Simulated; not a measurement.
# Rh12S: geometry relaxation (part 1 of 2)

Rh12S (slab, 13 atoms in the cell), computed with DFT PBE, scalar-relativistic, plane waves, PAW, PAW set soft_1, no spin polarisation.

The structure derives from an entry of the Crystallography Open Database. The input holds or restrains some coordinates. Forces given for the steps count only the free coordinates.

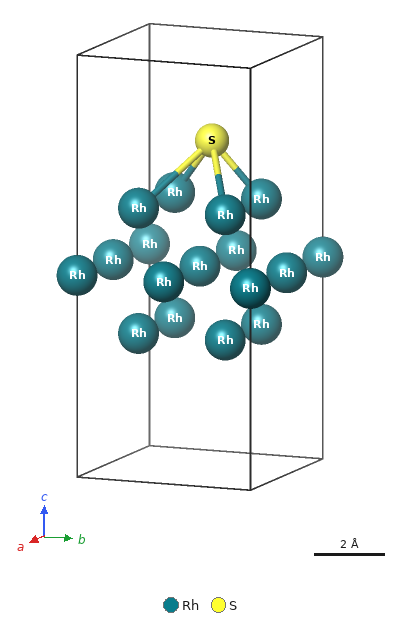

**Figure 1.** The structure as given in the input (ball-and-stick view of the cell of the calculation, with the vacuum cut short, seen slightly off an axis). An atom can appear more than once, as a periodic image.

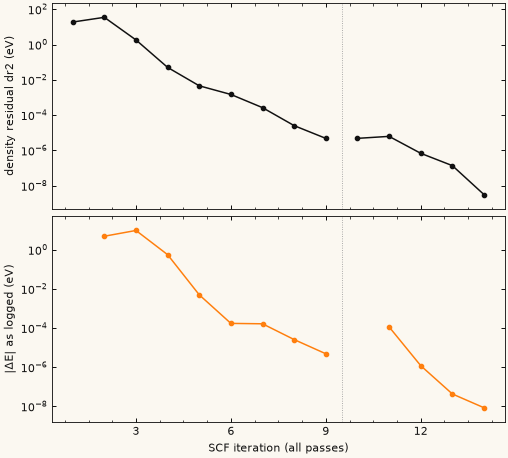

**Figure 2.** Convergence of the self-consistent field: density residual dr2 and size of the energy change against the SCF iteration. The dotted lines part the SCF passes of the relaxation: geometry steps, rejected trials and re-solves on a re-selected basis. The passes take 9 and 5 iterations.

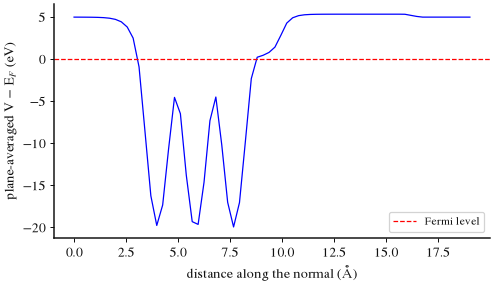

**Figure 3.** Plane average of the electrostatic potential energy of an electron across the cell, from the Fermi level. The vacuum level lies 5.29 eV above the Fermi level on the upper side and 4.94 eV on the lower.

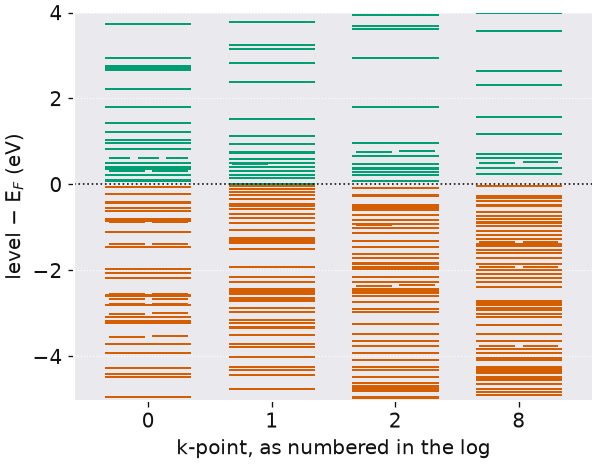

**Figure 4.** Kohn–Sham levels near the Fermi level (dotted) at the few k-points that the log prints; levels within 0.02 eV of each other stand side by side. The system is metallic on the full mesh.

The input and output of the run follow.

## Input file
```yaml
crystal:
  lattice:
    - [5.4165863251, 0.0, 0.0]
    - [0.0, 5.4165863251, 0.0]
    - [0.0, 0.0, 19.1737394005]
  atoms:
    - { symbol: Rh, position: [0.25, 0.25, 0.2086186693] }
    - { symbol: Rh, position: [0.25, 0.75, 0.2086186693] }
    - { symbol: Rh, position: [0.75, 0.25, 0.2086186693] }
    - { symbol: Rh, position: [0.75, 0.75, 0.2086186693] }
    - { symbol: Rh, position: [0.0, 0.0, 0.3044995949] }
    - { symbol: Rh, position: [0.0, 0.5, 0.3044995949] }
    - { symbol: Rh, position: [0.5, 0.0, 0.3044995949] }
    - { symbol: Rh, position: [0.5, 0.5, 0.3044995949] }
    - { symbol: Rh, position: [0.25, 0.25, 0.4002213256] }
    - { symbol: Rh, position: [0.25, 0.75, 0.4002213256] }
    - { symbol: Rh, position: [0.75, 0.25, 0.4002213256] }
    - { symbol: Rh, position: [0.75, 0.75, 0.4002213256] }
    - { symbol: S, position: [0.3333333333, 0.5, 0.4886419596] }
basis:
  ecutwfc: 420
kpoints:
  mp_grid: { grid: [5, 5, 1] }
hamiltonian:
  xc: pbe
  pseudopotentials: { kind: paw, paw: { folder: soft_1 } }
scf:
  occupations: { method: gaussian, width: 0.1 }
output:
  forces: true
  eigenvalues: true
relax:
  adjacent_minimum: "off"
  f_tol: 0.025
  max_steps: 16
  constraints:
    - { sites: [0, 1, 2, 3, 4, 5, 6, 7, 8, 9, 10, 11] }
    - { sites: [12], fix: xy }
efield:
  axis: 3
  dipole_correction: true
  ramp_width: 0.04
```

Launch command:
```bash
dft run input.yaml --threads 4 --pin off --max-ram 12288MiB --backend cpu --events-out ev --progress --plain --runs-dir out
```

## Log
```
Engine: dft, aarch64-unknown-linux-gnu
Pseudopotentials: kind: paw
Pseudopotential: Rh, paw, valence charge 17, recommended cutoff 420 eV (normal), [file]
Pseudopotential: S, paw, valence charge 6, recommended cutoff 420 eV (normal), [file]
Functional definition: PBE
  parameter kappa = 0.804
  parameter beta = 0.06672455060314922
  exchange = pbe_x(kappa = kappa, mu = beta*pi^2/3)
  correlation = pbe_c(beta = beta)
Crystal: 13 atoms, lattice volume = 562.546 Å³
Basis set: ecut = 420 eV, 10949 PW (Γ), exchange–correlation on 80×80×270 points (8 copies of the dense FFT grid, shifted against one another)
Bands: 126, of which v1, the nominal top of the filled ones, is band 105 counted from 1 (104 counted from 0)
Symmetry: 2 space group operations
Space group: Pm (ITA 6), of the structure as read, at distance tolerance 8.3e-5 Å
k-points: 9 of 25 (time reversal used)
Non-local potential: Rh, projectors of the file, l = 0: 3, l = 1: 2, l = 2: 2, l = 3: 1
Non-local potential: S, projectors of the file, l = 0: 2, l = 1: 2, l = 2: 1
PAW form: soft (Blöchl's): semilocal exchange-correlation on the pseudo side does not see the compensation charge
PAW one-centre angular grid: Rh, 590 points (default); XC on 64 Gauss nodes
PAW one-centre angular grid: S, 110 points (default); XC on 64 Gauss nodes
Initial density: superposition of atomic densities (neutral atoms: chi_scale 0, normalization atom)
Initial wavefunctions: pseudopotential atomic-orbital guess
Functional: x = pbe(κ = 0.804, μ = 0.2195149727645171), c = pbe(β = 0.06672455060314922)
SCF iter   1: F=—  HF=-77736.018883 eV  |F-HF|=—  |Δ(HF+E_count)|=         —  Δρ=5.42e-2  dr2=1.88e1  ethr=3.10e-3  p=0.000 e·Å  D=5.48e-5 V/Å  ΔV_dip=-0.00 eV  dr2_dipole=5.42e-4  V_vac-E_F(+/−)=5.78/5.78 eV  ⟨swp⟩=9.4  Hψ=5214  notcnv=0  defer=8
efield: sawtooth ramp at fractional position 0.8286 (placed from the atoms, in the widest stretch of the axis that holds none; the zero of the levels goes with the place), width 0.0400; the density the first Hamiltonian is built on has a dipole p = 0.000 e·Å; the dipole correction subtracts the counter field D = 5.48e-5 V/Å, which shifts the + side's vacuum level by -0.00 eV against the − side's; the planar-averaged density in the ramp window peaks in size at 4.8e-5 e/Å³
preconditioner: auto → LDOS  [metal: Δε(μ)=0.038 eV  Ē_g=5.484 eV  σ=0.100 eV  W_gap=0.21  n_scr=102 (ndim 8)  ℏωp=16.7 eV  f_vac=0.592  D(μ)=12.50/eV (n_scr^D=76)  β→1.0]
SCF iter   2: F=—  HF=-77740.916162 eV  |F-HF|=—  |Δ(HF+E_count)|=    4.90e0  Δρ=7.14e-2  dr2=3.48e1  ethr=3.10e-3  p=-0.045 e·Å  D=-1.43e-2 V/Å  ΔV_dip=0.27 eV  dr2_dipole=2.23e-2  V_vac-E_F(+/−)=5.14/4.86 eV  ⟨swp⟩=3.7  Hψ=2978  notcnv=0  defer=81
SCF iter   3: F=—  HF=-77731.269866 eV  |F-HF|=—  |Δ(HF+E_count)|=    9.65e0  Δρ=1.72e-2  dr2=1.82e0  ethr=3.10e-3  p=-0.028 e·Å  D=-9.02e-3 V/Å  ΔV_dip=0.17 eV  dr2_dipole=4.45e-3  V_vac-E_F(+/−)=5.32/5.15 eV  ⟨swp⟩=2.9  Hψ=2391  notcnv=0  defer=81
SCF iter   4: F=—  HF=-77730.710912 eV  |F-HF|=—  |Δ(HF+E_count)|=   5.59e-1  Δρ=2.34e-3  dr2=5.06e-2  ethr=8.68e-4  p=-0.047 e·Å  D=-1.50e-2 V/Å  ΔV_dip=0.29 eV  dr2_dipole=6.05e-3  V_vac-E_F(+/−)=5.35/5.06 eV  ⟨swp⟩=3.6  Hψ=2727  notcnv=0  defer=80
SCF iter   5: F=—  HF=-77730.705951 eV  |F-HF|=—  |Δ(HF+E_count)|=   4.96e-3  Δρ=7.41e-4  dr2=4.58e-3  ethr=2.41e-5  p=-0.047 e·Å  D=-1.52e-2 V/Å  ΔV_dip=0.29 eV  dr2_dipole=6.06e-5  V_vac-E_F(+/−)=5.32/5.02 eV  ⟨swp⟩=2.1  Hψ=1684  notcnv=0  defer=79
SCF iter   6: F=—  HF=-77730.706123 eV  |F-HF|=—  |Δ(HF+E_count)|=   1.72e-4  Δρ=3.25e-4  dr2=1.48e-3  ethr=2.18e-6  p=-0.052 e·Å  D=-1.67e-2 V/Å  ΔV_dip=0.32 eV  dr2_dipole=6.22e-5  V_vac-E_F(+/−)=5.30/4.98 eV  ⟨swp⟩=3.1  Hψ=2215  notcnv=0  defer=79
SCF iter   7: F=—  HF=-77730.705959 eV  |F-HF|=—  |Δ(HF+E_count)|=   1.64e-4  Δρ=1.53e-4  dr2=2.65e-4  ethr=7.06e-7  p=-0.054 e·Å  D=-1.73e-2 V/Å  ΔV_dip=0.33 eV  dr2_dipole=2.15e-5  V_vac-E_F(+/−)=5.29/4.96 eV  ⟨swp⟩=2.3  Hψ=1723  notcnv=0  defer=79
SCF iter   8: F=—  HF=-77730.705933 eV  |F-HF|=—  |Δ(HF+E_count)|=   2.56e-5  Δρ=4.54e-5  dr2=2.53e-5  ethr=1.26e-7  p=-0.055 e·Å  D=-1.77e-2 V/Å  ΔV_dip=0.34 eV  dr2_dipole=1.57e-6  V_vac-E_F(+/−)=5.29/4.95 eV  ⟨swp⟩=2.2  Hψ=1564  notcnv=0  defer=79
SCF iter   9: F=-77730.705937 eV  HF=-77730.705938 eV  |F-HF|=1.49e-6  |Δ(HF+E_count)|=   4.82e-6  Δρ=1.96e-5  dr2=4.81e-6  ethr=7.44e-9  p=-0.056 e·Å  D=-1.80e-2 V/Å  ΔV_dip=0.34 eV  dr2_dipole=1.21e-7  V_vac-E_F(+/−)=5.29/4.94 eV  ⟨swp⟩=15.8  Hψ=5549  notcnv=0
SCF 1 converged in 9 iterations: F = -77730.705937 eV  dr2 = 4.81e-6
  greatest PAW one-centre occupation: 1.000 electrons in one spin orbital (limit 2), on the Rh atom at site 6 (counted from 0), in its partial waves of l = 0
relax step   1: F+E_penalty+E_count = -77730.70593661 eV  Δ(F+E_penalty+E_count) = +0.000e0 eV  max|allowed force component| = 2.445e-2 eV/Å  Δτ_max = 0.0000 Å  (9 SCF iters, dr2 threshold 1.56e-5 eV, accepted)
Initial density: handed on by an earlier stage of this run
Initial wavefunctions: those handed on with the density
iter 1 solved again at ethr=2.30e-9 eV; its pass at ethr=3.10e-3 eV (dr2=4.82e-6 eV) is discarded
SCF iter   1: F=—  HF=-77730.705827 eV  |F-HF|=—  |Δ(HF+E_count)|=         —  Δρ=1.97e-5  dr2=4.82e-6  ethr=2.30e-9  p=-0.056 e·Å  D=-1.80e-2 V/Å  ΔV_dip=0.34 eV  dr2_dipole=1.20e-7  V_vac-E_F(+/−)=5.29/4.94 eV  ⟨swp⟩=1.0  Hψ=2682  notcnv=0
efield: sawtooth ramp at fractional position 0.8286 (handed on by an earlier solve), width 0.0400; the density the first Hamiltonian is built on has a dipole p = -0.056 e·Å; the dipole correction subtracts the counter field D = -1.80e-2 V/Å, which shifts the + side's vacuum level by +0.34 eV against the − side's; the planar-averaged density in the ramp window peaks in size at 4.9e-5 e/Å³
preconditioner: auto → LDOS  [metal: Δε(μ)=0.046 eV  Ē_g=5.236 eV  σ=0.100 eV  W_gap=0.25  n_scr=102 (ndim 8)  ℏωp=16.7 eV  f_vac=0.598  D(μ)=17.60/eV (n_scr^D=122)  β→1.0]
SCF iter   2: F=—  HF=-77730.705941 eV  |F-HF|=—  |Δ(HF+E_count)|=   1.14e-4  Δρ=2.24e-5  dr2=6.24e-6  ethr=2.30e-9  p=-0.056 e·Å  D=-1.81e-2 V/Å  ΔV_dip=0.35 eV  dr2_dipole=6.94e-10  V_vac-E_F(+/−)=5.29/4.94 eV  ⟨swp⟩=2.8  Hψ=1899  notcnv=0
SCF iter   3: F=—  HF=-77730.705940 eV  |F-HF|=—  |Δ(HF+E_count)|=   1.19e-6  Δρ=6.57e-6  dr2=6.85e-7  ethr=2.30e-9  p=-0.056 e·Å  D=-1.81e-2 V/Å  ΔV_dip=0.35 eV  dr2_dipole=1.48e-8  V_vac-E_F(+/−)=5.29/4.94 eV  ⟨swp⟩=2.2  Hψ=1888  notcnv=0
SCF iter   4: F=—  HF=-77730.705940 eV  |F-HF|=—  |Δ(HF+E_count)|=   4.25e-8  Δρ=3.60e-6  dr2=1.37e-7  ethr=3.26e-10  p=-0.056 e·Å  D=-1.81e-2 V/Å  ΔV_dip=0.35 eV  dr2_dipole=8.79e-10  V_vac-E_F(+/−)=5.29/4.94 eV  ⟨swp⟩=3.1  Hψ=2101  notcnv=0
SCF iter   5: F=-77730.705940 eV  HF=-77730.705940 eV  |F-HF|=6.66e-9  |Δ(HF+E_count)|=   8.41e-9  Δρ=6.30e-7  dr2=3.13e-9  ethr=4.76e-11  p=-0.056 e·Å  D=-1.81e-2 V/Å  ΔV_dip=0.35 eV  dr2_dipole=1.37e-10  V_vac-E_F(+/−)=5.29/4.94 eV  ⟨swp⟩=10.0  Hψ=4430  notcnv=0
SCF 2 converged in 5 iterations: F = -77730.705940 eV  dr2 = 3.13e-9
relax step   2: F+E_penalty+E_count = -77730.70593960 eV  Δ(F+E_penalty+E_count) = -2.991e-6 eV  max|allowed force component| = 2.478e-2 eV/Å  Δτ_max = 0.0000 Å  (5 SCF iters, accepted)
SCF converged after 5 iterations
Free energy (F): -77730.705940 eV
Harris-Foulkes:  -77730.705940 eV  (|F-HF|=6.66e-9)
Internal energy: -77730.617926 eV  (E = F + TS)
E sigma→0 (E₀):  -77730.661933 eV
Entropy (-TS):   -0.088013 eV (-6.770 meV/atom)
Fermi energy:    3.349412 eV
Dipole field:    D = -0.018130 V/Å  (p = -0.056362 e·Å, saw-weighted, corrected)
Work function:   Φ+ = 5.2885 eV   Φ− = 4.9408 eV
Levels:          The Fermi level and band energies are counted from a zero that moves with the ramp; work functions are not
--- Per-component energies (eV) ---
  E_band       = -4850.655275
  E_kinetic    = 6539.153848
  E_local      = -235434.363853  (includes V_loc(G=0)·N_el)
  E_nonlocal   = 3625.639661
  E_hartree    = 113503.264830
  E_xc         = -2497.263454
  E_vxc        = -3103.162688  (∫ρ·V_xc dr)
  E_paw        = -43852.084372  (= ΣΔE_a)
  E_vpaw       = -3481.597931  (= ΣTr[D̂ρ^β])
  E_aug_tail   = 0.000748  (compensation charges beyond the density's cutoff)
  E_efield     = 0.000511  (sawtooth field / dipole correction)
  E_vefield    = -2.840157  (∫n·V_field dr)
  E_ewald      = 80385.034155
  E_smearing   = -0.088013  (= −TS)
  E_closure    = -0.000000  (closes the sum)
  Σ components = -77730.705940   (vs F -77730.705940, Δ=0.00e0)
--- Forces (eV/Å), atoms counted from 1 ---
  atom   1  Rh    -0.02408932    -0.03671954     0.02590465
  atom   2  Rh    -0.02408932     0.03671954     0.02590465
  atom   3  Rh    -0.03624369     0.11887227    -0.09108315
  atom   4  Rh    -0.03624369    -0.11887227    -0.09108315
  atom   5  Rh    -0.13136764     0.00000000     0.06735159
  atom   6  Rh    -0.12855673     0.00000000    -0.34567532
  atom   7  Rh    -0.05345947     0.00000000     0.12564719
  atom   8  Rh     0.21372750     0.00000000    -0.53829949
  atom   9  Rh    -0.17298912    -0.42968054     0.28309545
  atom  10  Rh    -0.17298912     0.42968054     0.28309545
  atom  11  Rh    -0.07755326    -0.03816236     0.11520756
  atom  12  Rh    -0.07755326     0.03816236     0.11520756
  atom  13  S      0.72140758     0.00000000     0.02477896
  max |Σ_I F_I| component: 5.20e-5 eV/Å
```

Time and hardware: the PBE relaxation behind this (13 atoms in its input) took 32 s on 4 threads of Arm Neoverse V2, with a peak memory of 1.7 GiB. The host was shared, and the program was a development build.
